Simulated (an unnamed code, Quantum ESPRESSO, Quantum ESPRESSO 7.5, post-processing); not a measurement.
## Ni(100), 5 layers against a metal electrode

Aim: potential against charge for Ni(100), 5 layers facing a metal electrode, and the capacitance that follows.

Main program and level: Quantum ESPRESSO 7.5; plane-wave DFT, PBE, GBRV ultrasoft pseudopotentials (geometry by the unnamed code with PAW datasets; geometry under PBE).

**Measured values to reproduce.**

“Anisotropic work function of elemental crystals” (2019, arxiv:1902.07811) quotes from earlier work for Ni (clean (100) face): work function (clean (100) face) 5.17 eV.

Most raw output is cut from this account.

### Step 1. The structure

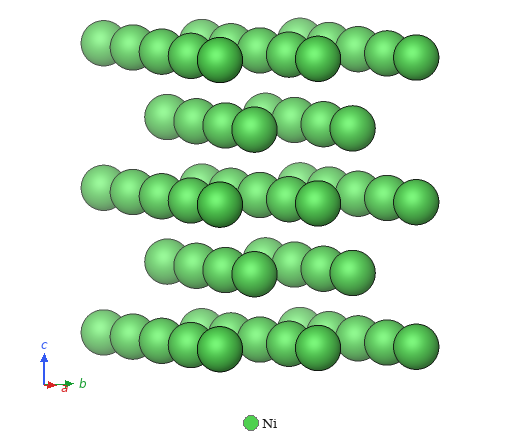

Start, viewed from the side, with the c axis up; nickel green. 4×2×1 cells are drawn. Some periodic images of atoms are drawn too.

The cell holds 5 atoms: 5 Ni. Cell: a = 2.489 Å, b = 2.489 Å, c = 22.040 Å, α = 90.0°, β = 90.0°, γ = 90.0°. It derives from Ni. Vacuum lies along c.

### Step 2. Relaxation with the unnamed code

A relaxation in the unnamed code fixes the structure of this slab for the runs on it.

Input file input.yaml:

```yaml
crystal:
  lattice:
    - [2.4890158698, 0.0, 0.0]
    - [0.0, 2.4890158698, 0.0]
    - [0.0, 0.0, 22.04]
  atoms:
    - { symbol: Ni, position: [0.0, 0.0, 0.3402903811], spin: 0.7 }
    - { symbol: Ni, position: [0.5, 0.5, 0.4201451906], spin: 0.7 }
    - { symbol: Ni, position: [0.0, 0.0, 0.5], spin: 0.7 }
    - { symbol: Ni, position: [0.5, 0.5, 0.5798548094], spin: 0.7 }
    - { symbol: Ni, position: [0.0, 0.0, 0.6597096189], spin: 0.7 }
magnetization:
  spin_polarized: true
kpoints:
  mp_grid: { grid: [12, 12, 1] }
hamiltonian:
  xc: pbe
scf:
  occupations: { method: fermi_dirac, width: 0.1 }
  convergence: { dr2_threshold: 1.0e-08 }
efield:
  axis: 3
  dipole_correction: true
  ramp_position: 0.97
  ramp_width: 0.04
relax:
  f_tol: 0.01
  constraints: [{ sites: [0, 1, 2] }]
output:
  write_potential: true
  write_density: true
  volumetric_format: npy
```

Run with:

```bash
$ dft run input.yaml --threads 4 --pin off --max-ram 16384MiB --backend cpu --events-out ev --progress --plain --runs-dir out
```

It took 60 s on 4 threads of Arm Neoverse V2, shared host; peak memory 0.66 GiB.

Relaxation path:

| step | energy less that of the first step (eV) | largest force component (eV/Å) |
| --- | --- | --- |
| 1 | 0.0000 | 0.3679 |
| 2 | -0.0063 | 0.2497 |
| 3 | -0.0108 | 0.0167 |
| 4 | -0.0108 | 0.0000 |

Forces are held to the 8 operations that the run works with; a distortion that breaks them can't arise in this run.

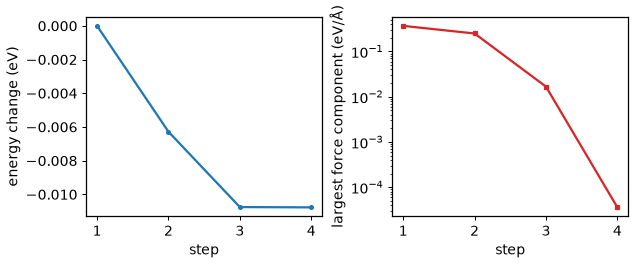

Energy and largest force along the relaxation.

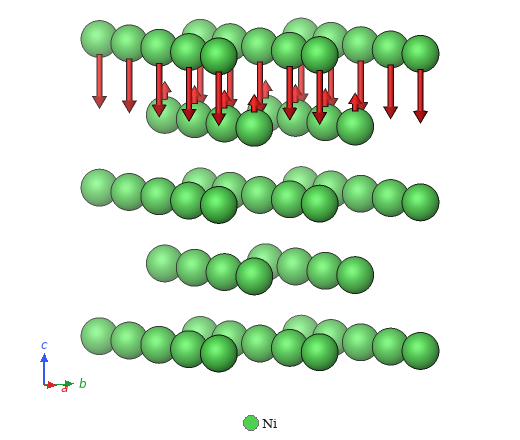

Displacements in the relaxation, exaggerated; the longest in the cell stands for 0.05 Å. 4×2×1 cells are drawn. Some periodic images of atoms are drawn too.

The atoms that moved most (Å):

| atom | dx | dy | dz | length |
| --- | --- | --- | --- | --- |
| Ni5 | 0.000 | 0.000 | -0.047 | 0.047 |
| Ni4 | 0.000 | 0.000 | 0.016 | 0.016 |

The relaxed structure:

```xyz
5
Lattice="2.4890 0.0000 0.0000 0.0000 2.4890 0.0000 0.0000 0.0000 22.0400" Properties=species:S:1:pos:R:3
Ni    0.0000    0.0000    7.5000
Ni    1.2445    1.2445    9.2600
Ni    0.0000    0.0000   11.0200
Ni    1.2445    1.2445   12.7962
Ni    0.0000    0.0000   14.4930
```

The relaxation lowers the energy by 2 meV an atom. Held were the atoms numbered 1, 2 and 3; the forces quoted are those on the free ones.

Read from the output:

- free energy: -29196.9933 eV
- energy at zero smearing: -29196.8480 eV
- smearing term TS: 0.2905 eV
- Fermi energy: 4.361 eV
- magnetization: 3.405 μB
- absolute magnetization: 3.858 μB
- site moments: 0.7708, 0.6864, 0.6849, 0.6894, 0.7665 μB
- symmetry operations: 8
- work function of the upper face: 4.903 eV
- work function of the lower face: 4.906 eV
- dipole along the normal: 8.67e-5 e·Å

### Step 3. Self-consistent run: charge -0.0186 e

ESM with bc3 puts vacuum below and a metal electrode at the cell's upper end, z = c/2, which holds the counter charge and sets the zero of potential. tot_charge counts missing electrons, so a negative value adds electrons. The energies and forces that the log prints for charged cells are not used here.

Level of this step: plane-wave DFT, PBE, GBRV ultrasoft pseudopotentials (Quantum ESPRESSO 7.5).

Input file q0.in:

```
&control
  prefix = 'q0'
  outdir = './out'
  pseudo_dir = './pseudo'
  calculation = 'scf'
  tprnfor = .true.
/
&system
  ibrav = 0
  nat = 5
  ntyp = 1
  ecutwfc = 40
  ecutrho = 200
  occupations = 'smearing'
  smearing = 'mv'
  degauss = 0.02
  assume_isolated = 'esm'
  esm_bc = 'bc3'
  tot_charge = -0.0186
  nspin = 2
  starting_magnetization(1) = 0.12
/
&electrons
  conv_thr = 1e-08
  mixing_beta = 0.4
  electron_maxstep = 120
  mixing_mode = 'local-TF'
/
ATOMIC_SPECIES
  Ni  58.6934  ni_pbe_v1.4.uspp.F.UPF
CELL_PARAMETERS angstrom
  2.48901586980000 0.00000000000000 0.00000000000000
  0.00000000000000 2.48901586980000 0.00000000000000
  0.00000000000000 0.00000000000000 22.04000000000000
ATOMIC_POSITIONS crystal
  Ni  0.000000000000 0.000000000000 -0.090585682323
  Ni  0.500000000000 0.500000000000 -0.010730872823
  Ni  0.000000000000 0.000000000000 0.069123936577
  Ni  0.500000000000 0.500000000000 0.149714045237
  Ni  -0.000000000000 0.000000000000 0.226701834773
K_POINTS automatic
  12 12 1 0 0 0
```

Run with:

```bash
$ OMP_NUM_THREADS=1 mpirun -n 4 pw.x -nk 4 -in q0.in > q0.out
```

This step gave:

| Quantity | Value |
| --- | --- |
| Fermi energy | -2.532 eV |
| magnetization | 3.59 μB |
| absolute magnetization | 4.13 μB |
| site moments | 0.819, 0.7379, 0.7248, 0.7371, 0.8089 μB |
| vacuum line at the lower end of the cell, over the Fermi level | 4.899 eV |
| slope of the potential above | -0.5411 eV/Å |
| vacuum line at the upper end of the cell, over the Fermi level | 2.534 eV |

The potential energy, planar mean oscillates, so the rows of the table below give means over windows of 1.78 Å about each position, cut where the curve ends. Its maxima inside the range that stand out by 2 % of the span (Å: eV): -1.1: -2.08, 0.7: -2.26, 2.4: -2.05, 4.1: -2.76, 7.1: 4.41. Its minima: -1.9: -21.2, -0.2: -21.5, 1.5: -21.4, 3.3: -21.5, 5.0: -21.2.

Electrostatic potential energy of an electron; zero at the Fermi level. Table of potential energy, planar mean by z; means over each step:

| z (Å) | potential energy, planar mean (eV) |
| --- | --- |
| -10.13 | 4.90 |
| -8.35 | 4.90 |
| -6.57 | 4.90 |
| -4.79 | 4.83 |
| -3.01 | -1.66 |
| -1.23 | -11.0 |
| 0.55 | -11.1 |
| 2.33 | -10.9 |
| 4.11 | -11.9 |
| 5.89 | -3.38 |
| 7.67 | 4.22 |
| 9.45 | 3.38 |

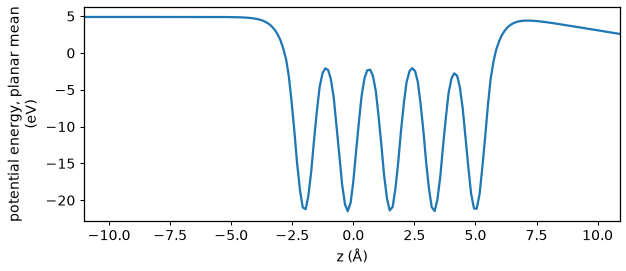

Potential energy, planar mean, plotted against z.

The run needed 100 iterations to bring the estimated error under 1e-08 Ry. The cell keeps a moment of 3.6 μB.

Inside the slab this potential holds the local part of the pseudopotentials, which can be repulsive at the nuclei; only its value in the vacuum has a meaning of its own.

Gauss's law asks for a slope of 180.95 q/A = -0.543 eV/Å in the gap; the run gives -0.541.

### Step 4. Self-consistent run: charge -0.0093 e

The charge is stepped; where the run before has converged, its density is the start.

q1.in is the input of step 3 with these lines changed:

```diff
@@ -1,3 +1,3 @@
 &control
-  prefix = 'q0'
+  prefix = 'q1'
   outdir = './out'
@@ -18,3 +18,3 @@
   esm_bc = 'bc3'
-  tot_charge = -0.0186
+  tot_charge = -0.0093
   nspin = 2
@@ -27,2 +27,3 @@
   mixing_mode = 'local-TF'
+  startingpot = 'file'
 /
```

Run with:

```bash
$ cp -r out/q0.save out/q1.save
$ OMP_NUM_THREADS=1 mpirun -n 4 pw.x -nk 4 -in q1.in > q1.out
```

Read from the output:

```
Fermi energy                                                   : -3.707 eV
site moments                                                   : 0.819, 0.7377, 0.7247, 0.7378, 0.8114 μB
vacuum line at the lower end of the cell, over the Fermi level : 4.901 eV
slope of the potential above                                   : -0.2705 eV/Å
vacuum line at the upper end of the cell, over the Fermi level : 3.708 eV
```

The electrode's potential over the Fermi level goes from 2.534 to 3.708 eV, the far face's from 4.899 to 4.901 eV.

### Step 5. SCF with pw.x

q2.in is the input of step 4 with these lines changed:

```diff
@@ -1,3 +1,3 @@
 &control
-  prefix = 'q1'
+  prefix = 'q2'
   outdir = './out'
@@ -18,3 +18,3 @@
   esm_bc = 'bc3'
-  tot_charge = -0.0093
+  tot_charge = 0.0
   nspin = 2
```

Run with:

```bash
$ cp -r out/q1.save out/q2.save
$ OMP_NUM_THREADS=1 mpirun -n 4 pw.x -nk 4 -in q2.in > q2.out
```

This step gave:

- Fermi energy: -4.902 eV
- magnetization: 3.6 μB
- absolute magnetization: 4.14 μB
- site moments: 0.819, 0.7376, 0.7247, 0.7385, 0.8139 μB
- vacuum line at the lower end of the cell, over the Fermi level: 4.900 eV
- slope of the potential above: 2.11e-4 eV/Å
- vacuum line at the upper end of the cell, over the Fermi level: 4.902 eV

The run needed 28 iterations to bring the estimated error under 1e-08 Ry. The cell keeps a moment of 3.6 μB.

The electrode's potential over the Fermi level goes from 3.708 to 4.902 eV, the far face's from 4.901 to 4.900 eV.

### Step 6. Self-consistent run: charge 0.0093 e

q3.in is the input of step 5 with these lines changed:

```diff
@@ -1,3 +1,3 @@
 &control
-  prefix = 'q2'
+  prefix = 'q3'
   outdir = './out'
@@ -18,3 +18,3 @@
   esm_bc = 'bc3'
-  tot_charge = 0.0
+  tot_charge = 0.0093
   nspin = 2
```

Run with:

```bash
$ cp -r out/q2.save out/q3.save
$ OMP_NUM_THREADS=1 mpirun -n 4 pw.x -nk 4 -in q3.in > q3.out
```

Read from the output:

- Fermi energy: -6.112 eV
- site moments: 0.8189, 0.7374, 0.7245, 0.7393, 0.8166 μB
- vacuum line at the lower end of the cell, over the Fermi level: 4.911 eV
- slope of the potential above: 0.2709 eV/Å
- vacuum line at the upper end of the cell, over the Fermi level: 6.111 eV

The electrode's potential over the Fermi level goes from 4.902 to 6.111 eV, the far face's from 4.900 to 4.911 eV.

### Step 7. Ground state: charge 0.0186 e

q4.in is the input of step 6 with these lines changed:

```diff
@@ -1,3 +1,3 @@
 &control
-  prefix = 'q3'
+  prefix = 'q4'
   outdir = './out'
@@ -18,3 +18,3 @@
   esm_bc = 'bc3'
-  tot_charge = 0.0093
+  tot_charge = 0.0186
   nspin = 2
```

Run with:

```bash
$ cp -r out/q3.save out/q4.save
$ OMP_NUM_THREADS=1 mpirun -n 4 pw.x -nk 4 -in q4.in > q4.out
```

Numbers from this step:

* Fermi energy: -7.335 eV
* magnetization: 3.61 μB
* site moments: 0.8189, 0.7372, 0.7244, 0.74, 0.8193 μB
* vacuum line at the lower end of the cell, over the Fermi level: 4.904 eV
* slope of the potential above: 0.5417 eV/Å
* vacuum line at the upper end of the cell, over the Fermi level: 7.334 eV

The electrode's potential over the Fermi level goes from 6.111 to 7.334 eV, the far face's from 4.911 to 4.904 eV.

### Step 8. Ground state: charge 0.0372 e

q5.in is the input of step 7 with these lines changed:

```diff
@@ -1,3 +1,3 @@
 &control
-  prefix = 'q4'
+  prefix = 'q5'
   outdir = './out'
@@ -18,3 +18,3 @@
   esm_bc = 'bc3'
-  tot_charge = 0.0186
+  tot_charge = 0.0372
   nspin = 2
```

Run with:

```bash
$ cp -r out/q4.save out/q5.save
$ OMP_NUM_THREADS=1 mpirun -n 4 pw.x -nk 4 -in q5.in > q5.out
```

Numbers from this step:

```
Fermi energy                                                   : -9.816 eV
magnetization                                                  : 3.62 μB
site moments                                                   : 0.8189, 0.7368, 0.724, 0.7415, 0.8252 μB
vacuum line at the lower end of the cell, over the Fermi level : 4.908 eV
slope of the potential above                                   : 1.083 eV/Å
vacuum line at the upper end of the cell, over the Fermi level : 9.813 eV
```

The electrode's potential over the Fermi level goes from 7.334 to 9.813 eV, the far face's from 4.904 to 4.908 eV.

Gauss's law asks for a slope of 180.95 q/A = 1.087 eV/Å in the gap; the run gives 1.083.

Each curve counts from the Fermi level of its own run.

The potential energy (potential at -0.0186 e) oscillates, so the rows of the table below give means over windows of 1.78 Å about each position, cut where the curve ends. Its maxima inside the range that stand out by 2 % of the span (Å: eV): -1.1: -2.08, 0.7: -2.26, 2.4: -2.05, 4.1: -2.76, 7.1: 4.41. Its minima: -1.9: -21.2, -0.2: -21.5, 1.5: -21.4, 3.3: -21.5, 5.0: -21.2.

The runs together. Table of potential energy by z; means over each step:

| z (Å) | potential at -0.0186 e (eV) | potential at -0.0093 e (eV) | potential at 0 e (eV) | potential at 0.0093 e (eV) | potential at 0.0186 e (eV) | potential at 0.0372 e (eV) |
| --- | --- | --- | --- | --- | --- | --- |
| -10.13 | 4.90 | 4.90 | 4.90 | 4.91 | 4.90 | 4.91 |
| -8.35 | 4.90 | 4.90 | 4.90 | 4.91 | 4.90 | 4.91 |
| -6.57 | 4.90 | 4.90 | 4.90 | 4.91 | 4.90 | 4.91 |
| -4.79 | 4.83 | 4.83 | 4.83 | 4.84 | 4.84 | 4.84 |
| -3.01 | -1.66 | -1.66 | -1.66 | -1.65 | -1.66 | -1.66 |
| -1.23 | -11.0 | -11.0 | -11.0 | -11.0 | -11.0 | -11.0 |
| 0.55 | -11.1 | -11.1 | -11.1 | -11.1 | -11.1 | -11.1 |
| 2.33 | -10.9 | -10.9 | -10.9 | -10.9 | -10.9 | -10.9 |
| 4.11 | -11.9 | -11.9 | -11.9 | -11.9 | -11.9 | -11.9 |
| 5.89 | -3.38 | -3.37 | -3.36 | -3.34 | -3.33 | -3.29 |
| 7.67 | 4.22 | 4.51 | 4.81 | 5.12 | 5.45 | 6.12 |
| 9.45 | 3.38 | 4.13 | 4.90 | 5.68 | 6.48 | 8.11 |

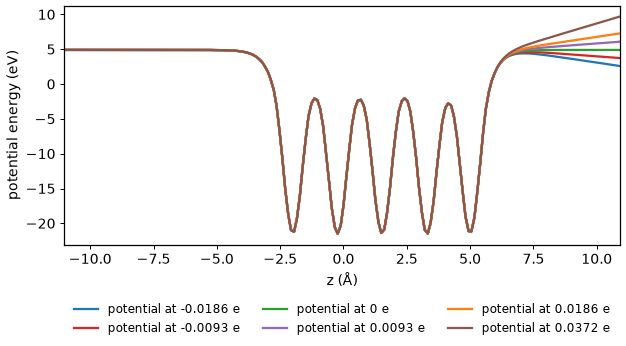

Potential energy, plotted against z.

### Step 9. Potential against charge, and the capacitance

Read from the output:

```
mean capacitance (straight-line fit) : 1.982 μF/cm²
effective gap ε₀/C                   : 4.468 Å
```

Electrode's potential less the Fermi level against charge of the slab:

| charge of the slab (1e13 e/cm²) | electrode's potential less the Fermi level (eV) |
| --- | --- |
| -3.00 | 2.53 |
| -1.50 | 3.71 |
| 0.00 | 4.90 |
| 1.50 | 6.11 |
| 3.00 | 7.33 |
| 6.00 | 9.81 |

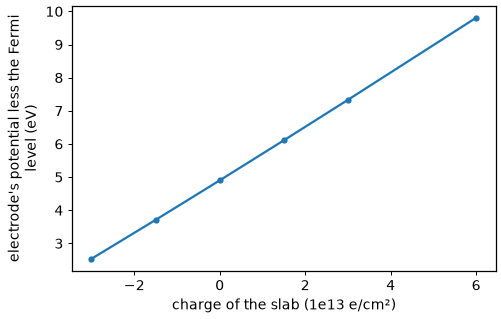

Electrode's potential less the Fermi level against charge of the slab.

The differential capacitance by charge of the slab:

| charge of the slab (1e13 e/cm²) | differential capacitance (μF/cm²) |
| --- | --- |
| -2.25 | 2.05 |
| -0.75 | 2.02 |
| 0.75 | 1.99 |
| 2.25 | 1.97 |
| 4.50 | 1.94 |

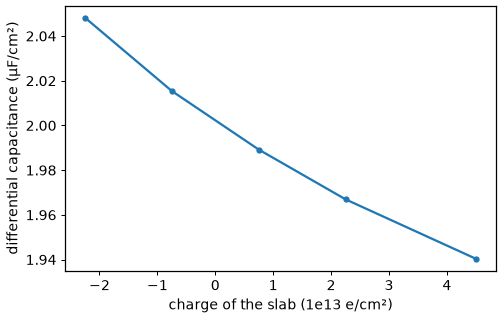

Differential capacitance, plotted against charge of the slab.

### Step 10. Self-consistent run: constant Fermi level -4.5 eV

GC-SCF turns the question round: the Fermi level is set (gcscf_mu, against the electrode) and the charge is found.

mu0.in is the input of step 8 with these lines changed:

```diff
@@ -1,3 +1,3 @@
 &control
-  prefix = 'q5'
+  prefix = 'mu0'
   outdir = './out'
@@ -18,12 +18,16 @@
   esm_bc = 'bc3'
-  tot_charge = 0.0372
+  lgcscf = .true.
+  gcscf_mu = -4.5
   nspin = 2
   starting_magnetization(1) = 0.12
+  gcscf_conv_thr = 0.001
 /
 &electrons
-  conv_thr = 1e-08
-  mixing_beta = 0.4
-  electron_maxstep = 120
-  mixing_mode = 'local-TF'
-  startingpot = 'file'
+  conv_thr = 1e-09
+  mixing_beta = 0.2
+  electron_maxstep = 160
+  mixing_mode = 'TF'
+  diagonalization = 'rmm-davidson'
+  diago_rmm_conv = .false.
+  diago_full_acc = .true.
 /
```

Run with:

```bash
$ OMP_NUM_THREADS=1 mpirun -n 4 pw.x -nk 4 -in mu0.in > mu0.out
```

The run ended with an error.

### Step 11. Ground state: constant Fermi level -3.0 eV

mu1.in is the input of step 10 with these lines changed:

```diff
@@ -1,3 +1,3 @@
 &control
-  prefix = 'mu0'
+  prefix = 'mu1'
   outdir = './out'
@@ -19,3 +19,3 @@
   lgcscf = .true.
-  gcscf_mu = -4.5
+  gcscf_mu = -3.0
   nspin = 2
```

Run with:

```bash
$ OMP_NUM_THREADS=1 mpirun -n 4 pw.x -nk 4 -in mu1.in > mu1.out
```

The run ended with an error.

(Continued in part 2 of 2.)

[Logs are printed without paths, hosts, clocks, repeated set-up lines and the standing remarks that a program may print on its own settings, such as how far it seeks lower states.]

[Hosts, paths, dates, database ids (printed as entryN), source tags and the programs' standing remarks are cut or masked in the printed files.]

[Maps of the electrostatic potential energy from the unnamed code leave out the sawtooth potential of an applied field or a dipole correction, so their vacuum need not be flat; planar profiles and work functions include it.]
